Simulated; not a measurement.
# Single-point calculation, with input and output: B6CN6O (part 1 of 2)

- system: B6CN6O (slab, 14 atoms in the cell)
- method: DFT PBE+D3(BJ), scalar-relativistic, plane waves, PAW, PAW set soft_1, no spin polarisation

The structure derives from a Materials Project entry. Figures and captions count atoms from 1; the log counts them from 0 in places.

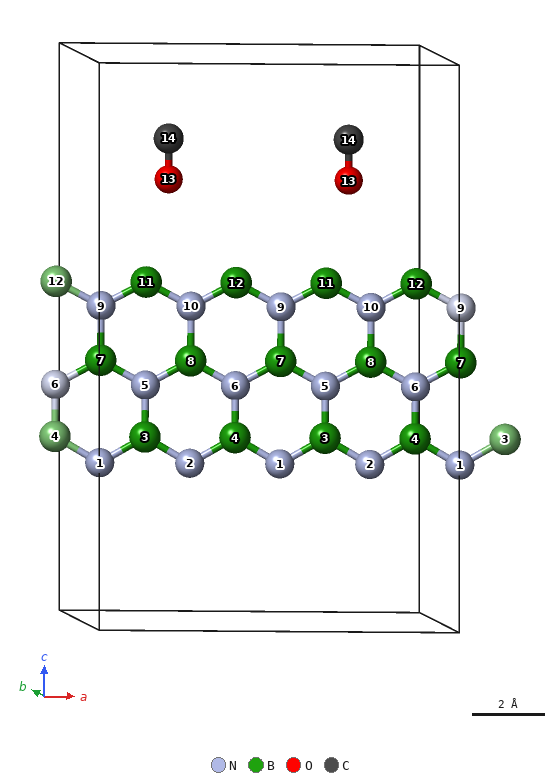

The input geometry (ball-and-stick view of the 2 × 1 repeat of the cell, with the vacuum cut short, seen slightly off an axis; neighbours outside the cell are drawn fainter; atoms are numbered from 1 in the order of the input). An atom can appear more than once, as a periodic image.

**Input file**
```yaml
crystal:
  lattice:
    - [5.0107822389, 0.0, 0.0]
    - [-1.2526955597, 3.3759068817, 0.0]
    - [0.0, 0.0, 23.8909408803]
  atoms:
    - { symbol: "N", position: [0.0225224603, 0.0900898411, 0.1674274789] }
    - { symbol: "N", position: [0.5225224603, 0.0900898411, 0.1674274789] }
    - { symbol: B, position: [0.2842051402, 0.136820561, 0.1969715089] }
    - { symbol: B, position: [0.7842051402, 0.136820561, 0.1969715089] }
    - { symbol: "N", position: [0.3069455752, 0.2277823008, 0.2561370403] }
    - { symbol: "N", position: [0.8069455752, 0.2277823008, 0.2561370403] }
    - { symbol: B, position: [0.0673540691, 0.2694189871, 0.2840931588] }
    - { symbol: B, position: [0.5673540691, 0.2694189871, 0.2840931588] }
    - { symbol: "N", position: [0.0866484485, 0.3466275056, 0.346690551] }
    - { symbol: "N", position: [0.5866484485, 0.3466275056, 0.346690551] }
    - { symbol: B, position: [0.343710805, 0.3748772049, 0.3742397976] }
    - { symbol: B, position: [0.843710805, 0.3748772049, 0.3742397976] }
    - { symbol: O, position: [0.468710805, 0.3748772049, 0.4956247198] }
    - { symbol: C, position: [0.468710805, 0.3748772049, 0.54376012] }
basis:
  ecutwfc: 420
kpoints:
  mp_grid: { grid: [6, 8, 1] }
hamiltonian:
  xc: pbe
  pseudopotentials: { kind: paw, paw: { folder: soft_1 } }
  dispersion: d3bj
scf:
  occupations: { method: gaussian, width: 0.05 }
output:
  forces: true
  eigenvalues: true
  write_density: true
  write_potential: true
  elf: true
  volumetric_format: npy
efield:
  axis: 3
  dipole_correction: true
  ramp_width: 0.04
```

Run on 1 thread of Arm Neoverse V2, 24 GiB of memory available, shared host.

Command:
```bash
dft run input.yaml --threads 1 --pin off --max-ram 3072MiB --backend cpu --events-out ev --progress --plain --runs-dir out
```

**The program's output**
```
Engine: dft, aarch64-unknown-linux-gnu
Pseudopotentials: kind: paw
Pseudopotential: N, paw, valence charge 5, recommended cutoff 420 eV (normal), [file]
Pseudopotential: B, paw, valence charge 3, recommended cutoff 420 eV (normal), [file]
Pseudopotential: O, paw, valence charge 6, recommended cutoff 420 eV (normal), [file]
Pseudopotential: C, paw, valence charge 4, recommended cutoff 420 eV (normal), [file]
Functional definition: PBE
  parameter kappa = 0.804
  parameter beta = 0.06672455060314922
  exchange = pbe_x(kappa = kappa, mu = beta*pi^2/3)
  correlation = pbe_c(beta = beta)
Crystal: 14 atoms, lattice volume = 404.138 Å³
Basis set: ecut = 420 eV, 7855 PW (Γ), exchange–correlation on 72×50×320 points (8 copies of the dense FFT grid, shifted against one another)
Bands: 43, of which v1, the nominal top of the filled ones, is band 29 counted from 1 (28 counted from 0)
Symmetry: 1 space group operations
Space group: P1 (ITA 1), of the structure as read, at distance tolerance 7.4e-5 Å
k-points: 26 of 48 (time reversal used)
Non-local potential: N, projectors of the file, l = 0: 2, l = 1: 2, l = 2: 1
Non-local potential: B, projectors of the file, l = 0: 2, l = 1: 2, l = 2: 1
Non-local potential: O, projectors of the file, l = 0: 2, l = 1: 2, l = 2: 1
Non-local potential: C, projectors of the file, l = 0: 2, l = 1: 2, l = 2: 1
PAW form: soft (Blöchl's): semilocal exchange-correlation on the pseudo side does not see the compensation charge
PAW one-centre angular grid: N, 110 points (default); XC on 64 Gauss nodes
PAW one-centre angular grid: B, 110 points (default); XC on 64 Gauss nodes
PAW one-centre angular grid: O, 110 points (default); XC on 64 Gauss nodes
PAW one-centre angular grid: C, 110 points (default); XC on 64 Gauss nodes
Initial wavefunctions: pseudopotential atomic-orbital guess
Functional: x = pbe(κ = 0.804, μ = 0.2195149727645171), c = pbe(β = 0.06672455060314922)
SCF iter   1: F=—  HF=-4076.366732 eV  |F-HF|=—  |Δ(HF+E_count)|=         —  Δρ=1.00e-1  dr2=1.04e2  ethr=3.10e-3  p=-0.000 e·Å  D=-1.25e-6 V/Å  ΔV_dip=0.00 eV  dr2_dipole=2.41e1  V_vac-E_F(+/−)=8.54/8.54 eV  ⟨swp⟩=6.0  Hψ=5164  notcnv=0  defer=78
efield: sawtooth ramp at fractional position 0.8356 (placed from the atoms, in the widest stretch of the axis that holds none; the zero of the levels goes with the place), width 0.0400; the density the first Hamiltonian is built on has a dipole p = -0.000 e·Å; the dipole correction subtracts the counter field D = -1.25e-6 V/Å, which shifts the + side's vacuum level by +0.00 eV against the − side's; the planar-averaged density in the ramp window peaks in size at 3.0e-6 e/Å³
preconditioner: auto → Resta (q_TF=auto, 1.974 Å⁻¹)  ε∞=1.9  [insulator: Δε(μ)=3.169 eV  Ē_g=14.560 eV  σ=0.050 eV  W_gap=1.00  n_scr=56 (ndim 8)  ℏωp=13.8 eV  f_vac=0.550  D(μ)=0.00/eV (n_scr^D=0)  ε∞_Penn≈1.9  vacuum switching on, ρ_ref=1.5e-2 e/Å³]
SCF iter   2: F=—  HF=-4340.730179 eV  |F-HF|=—  |Δ(HF+E_count)|=    2.64e2  Δρ=2.91e-1  dr2=8.56e3  ethr=3.10e-3  p=2.982 e·Å  D=1.34e0 V/Å  ΔV_dip=-31.90 eV  dr2_dipole=7.43e3  V_vac-E_F(+/−)=-5.56/26.35 eV  ⟨swp⟩=29.2  Hψ=18836  notcnv=0  defer=246  recentre
preconditioner: auto → LDOS  [metal: Δε(μ)=0.019 eV  Ē_g=13.920 eV  σ=0.050 eV  W_gap=0.21  n_scr=56 (ndim 8)  ℏωp=13.3 eV  f_vac=0.568  D(μ)=4.01/eV (n_scr^D=12)  β→1.0]
SCF iter   3: F=—  HF=-4071.893615 eV  |F-HF|=—  |Δ(HF+E_count)|=    2.69e2  Δρ=8.56e-2  dr2=8.97e1  ethr=3.10e-3  p=0.036 e·Å  D=1.62e-2 V/Å  ΔV_dip=-0.39 eV  dr2_dipole=2.26e1  V_vac-E_F(+/−)=8.29/8.67 eV  ⟨swp⟩=12.4  Hψ=9602  notcnv=0  defer=180
SCF iter   4: F=—  HF=-4065.991151 eV  |F-HF|=—  |Δ(HF+E_count)|=    5.90e0  Δρ=7.19e-2  dr2=3.22e1  ethr=3.10e-3  p=0.060 e·Å  D=2.67e-2 V/Å  ΔV_dip=-0.64 eV  dr2_dipole=6.19e0  V_vac-E_F(+/−)=9.44/10.09 eV  ⟨swp⟩=5.8  Hψ=2454  notcnv=0  defer=183
SCF iter   5: F=—  HF=-4069.855516 eV  |F-HF|=—  |Δ(HF+E_count)|=    3.86e0  Δρ=9.95e-2  dr2=3.31e2  ethr=3.10e-3  p=0.180 e·Å  D=8.05e-2 V/Å  ΔV_dip=-1.92 eV  dr2_dipole=9.21e1  V_vac-E_F(+/−)=8.40/10.33 eV  ⟨swp⟩=5.5  Hψ=2689  notcnv=0  defer=179  recentre
SCF iter   6: F=—  HF=-4061.166147 eV  |F-HF|=—  |Δ(HF+E_count)|=    8.69e0  Δρ=3.65e-2  dr2=1.65e1  ethr=3.10e-3  p=0.115 e·Å  D=5.14e-2 V/Å  ΔV_dip=-1.23 eV  dr2_dipole=5.21e0  V_vac-E_F(+/−)=7.71/8.93 eV  ⟨swp⟩=4.9  Hψ=2243  notcnv=0  defer=173
SCF iter   7: F=—  HF=-4061.780974 eV  |F-HF|=—  |Δ(HF+E_count)|=   6.15e-1  Δρ=3.33e-2  dr2=5.29e1  ethr=3.10e-3  p=0.087 e·Å  D=3.90e-2 V/Å  ΔV_dip=-0.93 eV  dr2_dipole=1.82e1  V_vac-E_F(+/−)=6.41/7.34 eV  ⟨swp⟩=5.9  Hψ=2826  notcnv=0  defer=178  recentre
SCF iter   8: F=—  HF=-4061.067095 eV  |F-HF|=—  |Δ(HF+E_count)|=   7.14e-1  Δρ=5.00e-2  dr2=8.95e1  ethr=3.10e-3  p=0.065 e·Å  D=2.93e-2 V/Å  ΔV_dip=-0.70 eV  dr2_dipole=2.66e1  V_vac-E_F(+/−)=8.26/8.98 eV  ⟨swp⟩=5.2  Hψ=2341  notcnv=0  defer=182
SCF iter   9: F=—  HF=-4059.931668 eV  |F-HF|=—  |Δ(HF+E_count)|=    1.14e0  Δρ=1.81e-2  dr2=4.28e0  ethr=3.10e-3  p=0.081 e·Å  D=3.64e-2 V/Å  ΔV_dip=-0.87 eV  dr2_dipole=1.89e0  V_vac-E_F(+/−)=7.29/8.17 eV  ⟨swp⟩=4.2  Hψ=2070  notcnv=0  defer=171
SCF iter  10: F=—  HF=-4061.340425 eV  |F-HF|=—  |Δ(HF+E_count)|=    1.41e0  Δρ=3.41e-2  dr2=5.00e1  ethr=3.10e-3  p=0.129 e·Å  D=5.76e-2 V/Å  ΔV_dip=-1.38 eV  dr2_dipole=1.73e1  V_vac-E_F(+/−)=6.08/7.46 eV  ⟨swp⟩=3.7  Hψ=1336  notcnv=0  defer=183  recentre
SCF iter  11: F=—  HF=-4060.377013 eV  |F-HF|=—  |Δ(HF+E_count)|=   9.63e-1  Δρ=2.56e-2  dr2=2.17e1  ethr=3.10e-3  p=0.206 e·Å  D=9.21e-2 V/Å  ΔV_dip=-2.20 eV  dr2_dipole=7.48e0  V_vac-E_F(+/−)=5.49/7.69 eV  ⟨swp⟩=2.3  Hψ=1434  notcnv=0  defer=193
SCF iter  12: F=—  HF=-4059.931953 eV  |F-HF|=—  |Δ(HF+E_count)|=   4.45e-1  Δρ=1.89e-2  dr2=4.82e0  ethr=3.10e-3  p=0.286 e·Å  D=1.28e-1 V/Å  ΔV_dip=-3.06 eV  dr2_dipole=1.49e0  V_vac-E_F(+/−)=5.01/8.07 eV  ⟨swp⟩=2.2  Hψ=1325  notcnv=0  defer=192
SCF iter  13: F=—  HF=-4059.746117 eV  |F-HF|=—  |Δ(HF+E_count)|=   1.86e-1  Δρ=9.40e-3  dr2=1.85e0  ethr=3.10e-3  p=0.266 e·Å  D=1.19e-1 V/Å  ΔV_dip=-2.85 eV  dr2_dipole=4.71e-1  V_vac-E_F(+/−)=5.60/8.45 eV  ⟨swp⟩=2.4  Hψ=1198  notcnv=0  defer=188
SCF iter  14: F=—  HF=-4059.703291 eV  |F-HF|=—  |Δ(HF+E_count)|=   4.28e-2  Δρ=3.23e-3  dr2=2.54e-2  ethr=3.10e-3  p=0.296 e·Å  D=1.33e-1 V/Å  ΔV_dip=-3.17 eV  dr2_dipole=2.89e-5  V_vac-E_F(+/−)=5.30/8.47 eV  ⟨swp⟩=1.7  Hψ=1284  notcnv=0  defer=173
SCF iter  15: F=—  HF=-4059.716429 eV  |F-HF|=—  |Δ(HF+E_count)|=   1.31e-2  Δρ=7.49e-3  dr2=1.37e0  ethr=4.38e-5  p=0.319 e·Å  D=1.43e-1 V/Å  ΔV_dip=-3.42 eV  dr2_dipole=4.36e-1  V_vac-E_F(+/−)=5.10/8.52 eV  ⟨swp⟩=3.0  Hψ=1333  notcnv=0  defer=182
SCF iter  16: F=—  HF=-4059.709354 eV  |F-HF|=—  |Δ(HF+E_count)|=   7.07e-3  Δρ=4.65e-3  dr2=7.32e-1  ethr=4.38e-5  p=0.313 e·Å  D=1.40e-1 V/Å  ΔV_dip=-3.35 eV  dr2_dipole=2.46e-1  V_vac-E_F(+/−)=5.05/8.40 eV  ⟨swp⟩=2.4  Hψ=1354  notcnv=0  defer=181
SCF iter  17: F=—  HF=-4059.702823 eV  |F-HF|=—  |Δ(HF+E_count)|=   6.53e-3  Δρ=2.47e-3  dr2=2.11e-1  ethr=4.38e-5  p=0.317 e·Å  D=1.42e-1 V/Å  ΔV_dip=-3.39 eV  dr2_dipole=7.42e-2  V_vac-E_F(+/−)=5.05/8.44 eV  ⟨swp⟩=1.3  Hψ=1220  notcnv=0  defer=178
SCF iter  18: F=—  HF=-4059.701901 eV  |F-HF|=—  |Δ(HF+E_count)|=   9.22e-4  Δρ=2.21e-3  dr2=1.35e-1  ethr=4.38e-5  p=0.327 e·Å  D=1.47e-1 V/Å  ΔV_dip=-3.50 eV  dr2_dipole=4.47e-2  V_vac-E_F(+/−)=5.01/8.51 eV  ⟨swp⟩=1.5  Hψ=951  notcnv=0  defer=179
SCF iter  19: F=—  HF=-4059.700734 eV  |F-HF|=—  |Δ(HF+E_count)|=   1.17e-3  Δρ=1.01e-3  dr2=2.69e-2  ethr=4.38e-5  p=0.327 e·Å  D=1.46e-1 V/Å  ΔV_dip=-3.49 eV  dr2_dipole=8.48e-3  V_vac-E_F(+/−)=5.01/8.50 eV  ⟨swp⟩=1.0  Hψ=986  notcnv=0  defer=178
SCF iter  20: F=—  HF=-4059.700495 eV  |F-HF|=—  |Δ(HF+E_count)|=   2.39e-4  Δρ=4.98e-4  dr2=6.41e-3  ethr=4.38e-5  p=0.327 e·Å  D=1.46e-1 V/Å  ΔV_dip=-3.50 eV  dr2_dipole=2.08e-3  V_vac-E_F(+/−)=5.01/8.51 eV  ⟨swp⟩=1.0  Hψ=937  notcnv=0  defer=178
SCF iter  21: F=—  HF=-4059.700426 eV  |F-HF|=—  |Δ(HF+E_count)|=   6.91e-5  Δρ=1.01e-4  dr2=2.41e-4  ethr=1.11e-5  p=0.327 e·Å  D=1.46e-1 V/Å  ΔV_dip=-3.50 eV  dr2_dipole=6.62e-5  V_vac-E_F(+/−)=5.01/8.51 eV  ⟨swp⟩=1.0  Hψ=937  notcnv=0  defer=178
SCF iter  22: F=—  HF=-4059.700421 eV  |F-HF|=—  |Δ(HF+E_count)|=   4.65e-6  Δρ=1.56e-5  dr2=2.54e-6  ethr=4.15e-7  p=0.327 e·Å  D=1.47e-1 V/Å  ΔV_dip=-3.50 eV  dr2_dipole=6.69e-8  V_vac-E_F(+/−)=5.01/8.51 eV  ⟨swp⟩=2.0  Hψ=1136  notcnv=0  defer=178
SCF iter  23: F=—  HF=-4059.700570 eV  |F-HF|=—  |Δ(HF+E_count)|=   1.49e-4  Δρ=9.87e-6  dr2=8.09e-7  ethr=4.38e-9  p=0.327 e·Å  D=1.47e-1 V/Å  ΔV_dip=-3.50 eV  dr2_dipole=6.23e-9  V_vac-E_F(+/−)=5.01/8.51 eV  ⟨swp⟩=2.1  Hψ=1534  notcnv=0  defer=178
SCF iter  24: F=—  HF=-4059.700570 eV  |F-HF|=—  |Δ(HF+E_count)|=   2.27e-7  Δρ=5.77e-6  dr2=5.44e-7  ethr=1.40e-9  p=0.327 e·Å  D=1.47e-1 V/Å  ΔV_dip=-3.50 eV  dr2_dipole=9.82e-8  V_vac-E_F(+/−)=5.01/8.51 eV  ⟨swp⟩=2.2  Hψ=1378  notcnv=0  defer=178
SCF iter  25: F=-4059.700570 eV  HF=-4059.700570 eV  |F-HF|=3.28e-8  |Δ(HF+E_count)|=   5.34e-8  Δρ=2.75e-6  dr2=4.40e-8  ethr=1.72e-10  p=0.327 e·Å  D=1.47e-1 V/Å  ΔV_dip=-3.50 eV  dr2_dipole=4.29e-9  V_vac-E_F(+/−)=5.01/8.51 eV  ⟨swp⟩=28.0  Hψ=12150  notcnv=0
SCF 1 converged in 25 iterations: F = -4059.700570 eV  dr2 = 4.40e-8
  greatest PAW one-centre occupation: 0.893 electrons in one spin orbital (limit 2), on the O atom at site 12 (counted from 0), in its partial waves of l = 0
```

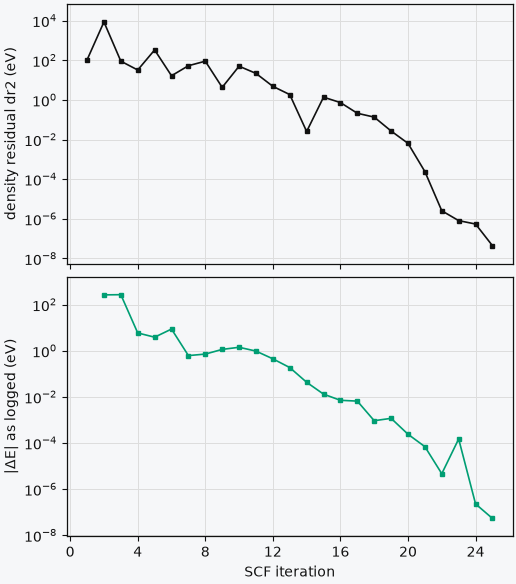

Convergence of the self-consistent field: density residual dr2 and size of the energy change against the SCF iteration. The residual falls unevenly and jumps up by a factor of two or more 5 times on the way down.
